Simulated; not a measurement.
Run report: CClF₂GeN, molecular dynamics

System: CClF₂GeN.
Method: RKS r2SCAN-d3bjatm/def2-SVP.

The geometry comes from this level: PBE0-D4/def2-TZVP. Figures and captions count atoms from 1; the log counts them from 0 in places.

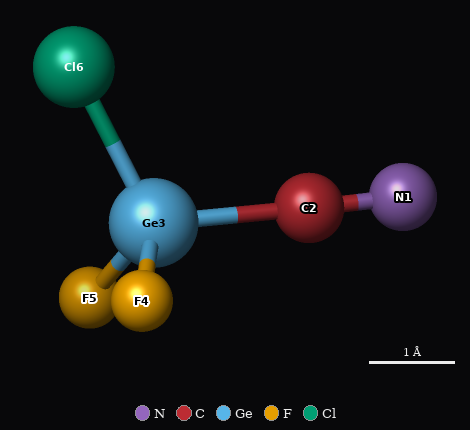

**Figure 1.** The structure as given in the input (ball-and-stick view, seen at an oblique angle; atoms are numbered from 1 in the order of the input). Sticks mark near contacts. Bond lengths as drawn: Cl–Ge 2.09 Å, C–Ge 1.90 Å, C–N 1.15 Å and F–Ge 1.70 Å.

Key numbers

```tsv
quantity	value
outcome	finished
mean temperature over the second half	236 K
trajectory	20 steps, 20 fs
ensemble	nvt_langevin
temperature in the input	500 K
time step	1 fs
potential energy (last step)	−76982.0019 eV
mean-field energy (last step)	−76981.9618 eV
dispersion energy (last step)	−0.0401 eV
SCF solution under orbital rotations (last step)	stable
largest force (length of the vector) (last step)	0.580 eV/Å
dipole moment (last step)	1.24 D
hardware	4 threads of Intel Xeon, 15 GiB of memory available, shared host
wall time	21 s (CPU time 77 s)
peak memory	0.2 GiB
```

So short a trajectory is not equilibrated. The logged temperature at the start can lie below the typed one, since it is counted over all degrees of freedom. The temperature stays far from the 500 K of the thermostat over the second half: the run isn't equilibrated.

Input file
```yaml
crystal:
  periodic: [false, false, false]
  atoms:
    - {symbol: N, position_ang: [1.817028, -1.347485, 1.163476]}
    - {symbol: C, position_ang: [1.001607, -0.757624, 0.607157]}
    - {symbol: Ge, position_ang: [-0.350838, 0.236422, -0.279970]}
    - {symbol: F, position_ang: [-1.525259, -0.850215, -0.860446]}
    - {symbol: F, position_ang: [0.340255, 0.992951, -1.639031]}
    - {symbol: Cl, position_ang: [-1.240693, 1.661953, 0.962613]}
basis:
  gaussian: {orbitals: def2-SVP}
hamiltonian: {xc: {name: r2SCAN}, dispersion: d3bjatm}
md: {timestep: 1 fs, n_steps: 20, ensemble: nvt_langevin, temperature: 500, initial_velocities: maxwell_boltzmann, friction: 0.01, seed: 73}
```

Command:
```bash
dft run in.yaml --threads 4 --pin off --events-out ev --progress --plain --max-ram 10444MiB
```

Log
```
Functional definition: r2SCAN
  name "r2SCAN"
  cite "Furness, Kaplan, Ning, Perdew & Sun, J. Phys. Chem. Lett. 11, 8208 (2020) doi:10.1021/acs.jpclett.0c02405"
  cite "Furness, Kaplan, Ning, Perdew & Sun, J. Phys. Chem. Lett. 11, 9248 (2020) doi:10.1021/acs.jpclett.0c03077"
  parent r2scan
  parameter k0 = 0.174
  parameter k1 = 0.065
  parameter a1 = 4.9479
  exchange = r2scan_x(k0 = k0, k1 = k1, a1 = a1)
  correlation = r2scan_c
1172 factors; their error is unknown
mean field evaluation 1: about -76975.5531 eV, gradient 6.0e1 eV
mean field evaluation 2: about -76948.1247 eV, gradient 1.3e2 eV
mean field evaluation 4: about -76981.8985 eV, gradient 9.9e0 eV
mean field evaluation 8: about -76982.0878 eV, gradient 5.3e-2 eV
mean field evaluation 16: about -76982.0155 eV, gradient 6.1e-5 eV
mean field -76982.01553489 eV, -2829.0368906228 hartree, gradient 1.5e-5 eV, S^2 0.000000; 0 other end points of the search recorded, 0 dependent functions left out
the calculation of the forces begins
reference -76982.01554177 eV, -2829.0368908758 hartree; 40, 40 occupied and 66, 66 virtual orbitals, 1172 factors
md step     0: t =     0.00 fs  T =   416.7 K  F+E_penalty+E_count = -76982.05591916 eV  E_kin = 0.323150 eV  (31 SCF iters)
these checks for a lower state are left out or cut short: starts, cluster_reference, orbital_swaps, neighbouring_geometries, increment
1172 factors; their error is unknown
mean field -76981.98632873 eV, -2829.0358173164 hartree, gradient 2.1e-5 eV, S^2 0.000000; 0 other end points of the search recorded, 0 dependent functions left out
[... from here on the field's lines of each further geometry are left out, up to the last ...]
md step     1: t =     1.00 fs  T =   415.6 K  F+E_penalty+E_count = -76982.02670093 eV  E_kin = 0.322299 eV  (32 SCF iters)
md step     2: t =     2.00 fs  T =   403.1 K  F+E_penalty+E_count = -76981.99632154 eV  E_kin = 0.312609 eV  (32 SCF iters)
md step     3: t =     3.00 fs  T =   360.9 K  F+E_penalty+E_count = -76981.99038656 eV  E_kin = 0.279932 eV  (32 SCF iters)
md step     4: t =     4.00 fs  T =   415.1 K  F+E_penalty+E_count = -76982.00790872 eV  E_kin = 0.321917 eV  (33 SCF iters)
md step     5: t =     5.00 fs  T =   442.0 K  F+E_penalty+E_count = -76982.02248931 eV  E_kin = 0.342815 eV  (32 SCF iters)
md step     6: t =     6.00 fs  T =   366.2 K  F+E_penalty+E_count = -76982.00986682 eV  E_kin = 0.283974 eV  (32 SCF iters)
md step     7: t =     7.00 fs  T =   310.0 K  F+E_penalty+E_count = -76981.97282547 eV  E_kin = 0.240423 eV  (32 SCF iters)
md step     8: t =     8.00 fs  T =   238.7 K  F+E_penalty+E_count = -76981.92982324 eV  E_kin = 0.185161 eV  (32 SCF iters)
md step     9: t =     9.00 fs  T =   225.9 K  F+E_penalty+E_count = -76981.90056351 eV  E_kin = 0.175235 eV  (32 SCF iters)
md step    10: t =    10.00 fs  T =   215.0 K  F+E_penalty+E_count = -76981.90115997 eV  E_kin = 0.166722 eV  (32 SCF iters)
md step    11: t =    11.00 fs  T =   207.1 K  F+E_penalty+E_count = -76981.92531291 eV  E_kin = 0.160616 eV  (32 SCF iters)
md step    12: t =    12.00 fs  T =   280.8 K  F+E_penalty+E_count = -76981.95604190 eV  E_kin = 0.217777 eV  (32 SCF iters)
md step    13: t =    13.00 fs  T =   304.3 K  F+E_penalty+E_count = -76981.97416818 eV  E_kin = 0.236034 eV  (33 SCF iters)
md step    14: t =    14.00 fs  T =   273.1 K  F+E_penalty+E_count = -76981.96531898 eV  E_kin = 0.211832 eV  (33 SCF iters)
md step    15: t =    15.00 fs  T =   218.1 K  F+E_penalty+E_count = -76981.94587863 eV  E_kin = 0.169138 eV  (32 SCF iters)
md step    16: t =    16.00 fs  T =   205.1 K  F+E_penalty+E_count = -76981.93773228 eV  E_kin = 0.159063 eV  (34 SCF iters)
md step    17: t =    17.00 fs  T =   219.6 K  F+E_penalty+E_count = -76981.94728904 eV  E_kin = 0.170345 eV  (33 SCF iters)
md step    18: t =    18.00 fs  T =   207.4 K  F+E_penalty+E_count = -76981.97027722 eV  E_kin = 0.160825 eV  (34 SCF iters)
md step    19: t =    19.00 fs  T =   233.7 K  F+E_penalty+E_count = -76981.99409865 eV  E_kin = 0.181226 eV  (32 SCF iters)
the calculation of the forces begins
reference -76981.96180325 eV, -2829.0349160217 hartree; 40, 40 occupied and 66, 66 virtual orbitals, 1172 factors
1172 factors; their error is unknown
mean field evaluation 192: about -76981.9618 eV, gradient 5.7e-4 eV
mean field -76981.96179631 eV, -2829.0349157667 hartree, gradient 2.1e-5 eV, S^2 0.000000; 1 other end points of the search recorded, 0 dependent functions left out
the calculation of the forces begins
reference -76981.96180325 eV, -2829.0349160217 hartree; 40, 40 occupied and 66, 66 virtual orbitals, 1172 factors
md step    20: t =    20.00 fs  T =   231.8 K  F+E_penalty+E_count = -76982.00186686 eV  E_kin = 0.179774 eV  (31 SCF iters)
```

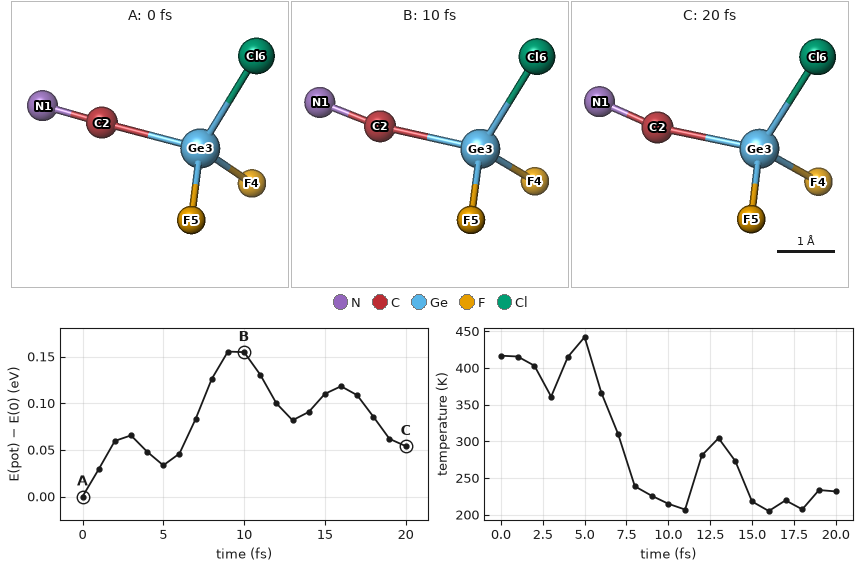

**Figure 2.** Frames of the molecular dynamics (ball-and-stick, seen at a tilt) above the curves, on which the letters mark them. The trajectory kept here has 21 frames over 20 fs. The temperature starts at 417 K, ranges from 205 to 442 K and averages 236 K over the second half. The potential energy ends 0.054 eV above its first value. After an unweighted best fit of the last frame on the first, the root-mean-square displacement is 0.08 Å.

```
Total energy: -76982.00187380 eV, -2829.0363885871 hartree
Atom 0 at     1.897766    -1.259257     1.259303 Å, force    -0.247910     0.148335    -0.435541 eV/Å
Atom 1 at     1.103590    -0.760708     0.562606 Å, force    -0.439892     0.183366     0.329968 eV/Å
Atom 2 at    -0.346325     0.224757    -0.256219 Å, force     0.060192    -0.352082     0.010057 eV/Å
Atom 3 at    -1.628225    -0.791335    -0.793321 Å, force     0.420873    -0.035395     0.071895 eV/Å
Atom 4 at     0.307252     0.995863    -1.631141 Å, force     0.084023     0.015538    -0.201830 eV/Å
Atom 5 at    -1.262021     1.682436     0.949830 Å, force     0.122714     0.040238     0.225450 eV/Å
Dipole moment:    -0.179408     0.179306     0.044501 e Å
```

Trajectory as extended XYZ (Å, eV, eV/Å), 21 frames, from step=0 to step=20
```
6
Properties=species:S:1:pos:R:3:forces:R:3 step=0 time_fs=0.0 energy=-76982.05592 temperature=416.7
N     1.8170   -1.3475    1.1635    1.2109  -0.8779   0.8223
C     1.0016   -0.7576    0.6072   -1.2011   0.8767  -0.8023
Ge   -0.3508    0.2364   -0.2800    0.2166  -0.1491   0.1665
F    -1.5253   -0.8502   -0.8604   -0.2253  -0.2089  -0.1197
F     0.3403    0.9930   -1.6390    0.1298   0.1419  -0.2679
Cl   -1.2407    1.6620    0.9626   -0.1308   0.2173   0.2010
6
Properties=species:S:1:pos:R:3:forces:R:3 step=1 time_fs=1.0 energy=-76982.02670 temperature=415.6
N     1.8188   -1.3402    1.1668    2.2900  -1.6403   1.5728
C     1.0125   -0.7637    0.6059   -2.4286   1.7333  -1.6269
Ge   -0.3517    0.2327   -0.2798    0.4980  -0.0032   0.2152
F    -1.5304   -0.8419   -0.8571   -0.3387  -0.3445  -0.1832
F     0.3412    0.9948   -1.6398    0.0796   0.0727  -0.1681
Cl   -1.2413    1.6636    0.9604   -0.1004   0.1820   0.1902
6
Properties=species:S:1:pos:R:3:forces:R:3 step=2 time_fs=2.0 energy=-76981.99632 temperature=403.1
N     1.8213   -1.3333    1.1710    2.9749  -2.1062   2.0739
C     1.0214   -0.7679    0.6032   -3.2152   2.2580  -2.1706
Ge   -0.3527    0.2289   -0.2797    0.7681   0.1927   0.2314
F    -1.5355   -0.8333   -0.8527   -0.4758  -0.4972  -0.2589
F     0.3421    0.9967   -1.6411    0.0228  -0.0022  -0.0605
Cl   -1.2416    1.6650    0.9579   -0.0748   0.1548   0.1847
6
Properties=species:S:1:pos:R:3:forces:R:3 step=3 time_fs=3.0 energy=-76981.99039 temperature=360.9
N     1.8257   -1.3280    1.1770    2.8945  -2.0270   2.0423
C     1.0273   -0.7698    0.5985   -3.1764   2.1952  -2.1424
Ge   -0.3539    0.2252   -0.2796    1.0387   0.4661   0.2208
F    -1.5391   -0.8245   -0.8474   -0.6624  -0.6856  -0.3576
F     0.3434    0.9985   -1.6430   -0.0420  -0.0811   0.0568
Cl   -1.2419    1.6662    0.9557   -0.0523   0.1324   0.1801
6
Properties=species:S:1:pos:R:3:forces:R:3 step=4 time_fs=4.0 energy=-76982.00791 temperature=415.1
N     1.8331   -1.3245    1.1852    2.0373  -1.4126   1.4356
C     1.0309   -0.7695    0.5924   -2.3141   1.5643  -1.5098
Ge   -0.3552    0.2221   -0.2792    1.2899   0.7603   0.1762
F    -1.5417   -0.8162   -0.8420   -0.8647  -0.8796  -0.4611
F     0.3446    1.0007   -1.6450   -0.1080  -0.1577   0.1725
Cl   -1.2420    1.6672    0.9535   -0.0404   0.1254   0.1866
6
Properties=species:S:1:pos:R:3:forces:R:3 step=5 time_fs=5.0 energy=-76982.02249 temperature=442.0
N     1.8437   -1.3220    1.1950    0.6994  -0.4812   0.4431
C     1.0336   -0.7674    0.5849   -0.9410   0.5938  -0.4725
Ge   -0.3565    0.2196   -0.2783    1.4772   1.0142   0.1085
F    -1.5449   -0.8087   -0.8368   -1.0358  -1.0421  -0.5470
F     0.3447    1.0028   -1.6464   -0.1611  -0.2185   0.2617
Cl   -1.2417    1.6677    0.9512   -0.0387   0.1338   0.2061
6
Properties=species:S:1:pos:R:3:forces:R:3 step=6 time_fs=6.0 energy=-76982.00987 temperature=366.2
N     1.8544   -1.3200    1.2047   -0.6233   0.4232  -0.5734
C     1.0360   -0.7642    0.5771    0.4311  -0.3601   0.5970
Ge   -0.3576    0.2178   -0.2772    1.6125   1.2329   0.0370
F    -1.5484   -0.8019   -0.8316   -1.1782  -1.1766  -0.6173
F     0.3444    1.0041   -1.6475   -0.2039  -0.2647   0.3304
Cl   -1.2420    1.6679    0.9494   -0.0382   0.1454   0.2263
6
Properties=species:S:1:pos:R:3:forces:R:3 step=7 time_fs=7.0 energy=-76981.97283 temperature=310.0
N     1.8633   -1.3172    1.2138   -1.6593   1.1214  -1.4021
C     1.0384   -0.7607    0.5698    1.5160  -1.1059   1.4765
Ge   -0.3585    0.2159   -0.2761    1.7378   1.4553  -0.0121
F    -1.5511   -0.7959   -0.8263   -1.3218  -1.3091  -0.6869
F     0.3441    1.0054   -1.6484   -0.2430  -0.3055   0.3911
Cl   -1.2430    1.6685    0.9483   -0.0297   0.1438   0.2336
6
Properties=species:S:1:pos:R:3:forces:R:3 step=8 time_fs=8.0 energy=-76981.92982 temperature=238.7
N     1.8697   -1.3138    1.2223   -2.3551   1.5865  -1.9924
C     1.0417   -0.7578    0.5636    2.2422  -1.6061   2.1046
Ge   -0.3593    0.2139   -0.2752    1.8410   1.6512  -0.0311
F    -1.5539   -0.7913   -0.8212   -1.4422  -1.4202  -0.7438
F     0.3431    1.0066   -1.6488   -0.2722  -0.3381   0.4342
Cl   -1.2441    1.6695    0.9478   -0.0136   0.1267   0.2286
6
Properties=species:S:1:pos:R:3:forces:R:3 step=9 time_fs=9.0 energy=-76981.90056 temperature=225.9
N     1.8745   -1.3096    1.2301   -2.6870   1.8091  -2.3094
C     1.0471   -0.7554    0.5594    2.5646  -1.8378   2.4336
Ge   -0.3597    0.2120   -0.2742    1.9121   1.7714  -0.0287
F    -1.5573   -0.7877   -0.8167   -1.5059  -1.4850  -0.7729
F     0.3413    1.0078   -1.6485   -0.2891  -0.3609   0.4583
Cl   -1.2451    1.6707    0.9477    0.0052   0.1032   0.2193
6
Properties=species:S:1:pos:R:3:forces:R:3 step=10 time_fs=10.0 energy=-76981.90116 temperature=215.0
N     1.8778   -1.3044    1.2357   -2.5733   1.7316  -2.2667
C     1.0553   -0.7549    0.5577    2.3829  -1.7279   2.3668
Ge   -0.3596    0.2106   -0.2729    1.9621   1.7886  -0.0074
F    -1.5617   -0.7851   -0.8122   -1.5018  -1.4954  -0.7708
F     0.3392    1.0089   -1.6478   -0.2957  -0.3758   0.4684
Cl   -1.2462    1.6719    0.9480    0.0258   0.0789   0.2097
6
Properties=species:S:1:pos:R:3:forces:R:3 step=11 time_fs=11.0 energy=-76981.92531 temperature=207.1
N     1.8787   -1.2982    1.2392   -2.0681   1.3928  -1.8936
C     1.0648   -0.7560    0.5576    1.7704  -1.3277   1.9477
Ge   -0.3591    0.2101   -0.2715    1.9797   1.7172   0.0431
F    -1.5665   -0.7831   -0.8083   -1.4456  -1.4626  -0.7440
F     0.3367    1.0092   -1.6464   -0.2855  -0.3710   0.4497
Cl   -1.2477    1.6735    0.9486    0.0491   0.0514   0.1971
6
Properties=species:S:1:pos:R:3:forces:R:3 step=12 time_fs=12.0 energy=-76981.95604 temperature=280.8
N     1.8779   -1.2915    1.2411   -1.2377   0.8371  -1.2311
C     1.0749   -0.7588    0.5588    0.8077  -0.6907   1.2246
Ge   -0.3583    0.2103   -0.2703    1.9473   1.5632   0.1335
F    -1.5721   -0.7812   -0.8050   -1.3429  -1.3924  -0.6964
F     0.3336    1.0085   -1.6439   -0.2503  -0.3386   0.3874
Cl   -1.2495    1.6750    0.9495    0.0759   0.0215   0.1820
6
Properties=species:S:1:pos:R:3:forces:R:3 step=13 time_fs=13.0 energy=-76981.97417 temperature=304.3
N     1.8762   -1.2845    1.2413   -0.0673   0.0603  -0.2565
C     1.0858   -0.7632    0.5613   -0.5139   0.1824   0.1781
Ge   -0.3570    0.2106   -0.2691    1.8751   1.3485   0.2462
F    -1.5787   -0.7797   -0.8016   -1.1993  -1.2903  -0.6315
F     0.3302    1.0069   -1.6408   -0.2002  -0.2904   0.2990
Cl   -1.2516    1.6767    0.9504    0.1056  -0.0106   0.1648
6
Properties=species:S:1:pos:R:3:forces:R:3 step=14 time_fs=14.0 energy=-76981.96532 temperature=273.1
N     1.8751   -1.2774    1.2410    1.1929  -0.7669   0.8197
C     1.0959   -0.7677    0.5643   -1.9138   1.1017  -0.9646
Ge   -0.3559    0.2112   -0.2675    1.7622   1.1077   0.3307
F    -1.5855   -0.7795   -0.7984   -1.0199  -1.1573  -0.5516
F     0.3271    1.0050   -1.6380   -0.1543  -0.2449   0.2176
Cl   -1.2538    1.6786    0.9514    0.1329  -0.0403   0.1481
6
Properties=species:S:1:pos:R:3:forces:R:3 step=15 time_fs=15.0 energy=-76981.94588 temperature=218.1
N     1.8754   -1.2714    1.2415    2.1166  -1.3622   1.6211
C     1.1033   -0.7710    0.5665   -2.9376   1.7663  -1.8117
Ge   -0.3548    0.2125   -0.2658    1.5699   0.8278   0.3623
F    -1.5929   -0.7812   -0.7958   -0.7893  -0.9800  -0.4503
F     0.3239    1.0028   -1.6357   -0.1096  -0.1973   0.1371
Cl   -1.2561    1.6799    0.9520    0.1500  -0.0546   0.1416
6
Properties=species:S:1:pos:R:3:forces:R:3 step=16 time_fs=16.0 energy=-76981.93773 temperature=205.1
N     1.8774   -1.2671    1.2430    2.5074  -1.6068   1.9643
C     1.1081   -0.7723    0.5677   -3.3817   2.0495  -2.1771
Ge   -0.3536    0.2144   -0.2639    1.3171   0.5399   0.3559
F    -1.6004   -0.7834   -0.7940   -0.5377  -0.7846  -0.3405
F     0.3202    1.0006   -1.6338   -0.0619  -0.1448   0.0511
Cl   -1.2580    1.6810    0.9521    0.1567  -0.0532   0.1464
6
Properties=species:S:1:pos:R:3:forces:R:3 step=17 time_fs=17.0 energy=-76981.94729 temperature=219.6
N     1.8810   -1.2638    1.2460    2.3796  -1.5174   1.8550
C     1.1104   -0.7719    0.5677   -3.2683   1.9737  -2.0691
Ge   -0.3523    0.2170   -0.2617    1.0388   0.2652   0.3157
F    -1.6078   -0.7852   -0.7926   -0.2883  -0.5898  -0.2319
F     0.3168    0.9986   -1.6321   -0.0163  -0.0935  -0.0312
Cl   -1.2596    1.6822    0.9516    0.1546  -0.0383   0.1616
6
Properties=species:S:1:pos:R:3:forces:R:3 step=18 time_fs=18.0 energy=-76981.97028 temperature=207.4
N     1.8857   -1.2616    1.2498    1.8120  -1.1510   1.3591
C     1.1102   -0.7701    0.5666   -2.6731   1.5942  -1.5543
Ge   -0.3506    0.2199   -0.2595    0.7297   0.0085   0.2328
F    -1.6149   -0.7874   -0.7923   -0.0359  -0.3908  -0.1225
F     0.3136    0.9970   -1.6311    0.0229  -0.0492  -0.1000
Cl   -1.2606    1.6827    0.9509    0.1444  -0.0117   0.1849
6
Properties=species:S:1:pos:R:3:forces:R:3 step=19 time_fs=19.0 energy=-76981.99410 temperature=233.7
N     1.8916   -1.2602    1.2542    0.8910  -0.5674   0.5544
C     1.1077   -0.7665    0.5650   -1.6835   0.9691  -0.7139
Ge   -0.3485    0.2225   -0.2577    0.3944  -0.2039   0.1233
F    -1.6217   -0.7897   -0.7928    0.2095  -0.1982  -0.0170
F     0.3104    0.9962   -1.6311    0.0554  -0.0147  -0.1531
Cl   -1.2613    1.6827    0.9503    0.1332   0.0152   0.2064
6
Properties=species:S:1:pos:R:3:forces:R:3 step=20 time_fs=20.0 energy=-76982.00187 temperature=231.8
N     1.8978   -1.2593    1.2593   -0.2479   0.1483  -0.4355
C     1.1036   -0.7607    0.5626   -0.4399   0.1834   0.3300
Ge   -0.3463    0.2248   -0.2562    0.0602  -0.3521   0.0101
F    -1.6282   -0.7913   -0.7933    0.4209  -0.0354   0.0719
F     0.3073    0.9959   -1.6311    0.0840   0.0155  -0.2018
Cl   -1.2620    1.6824    0.9498    0.1227   0.0402   0.2255
```
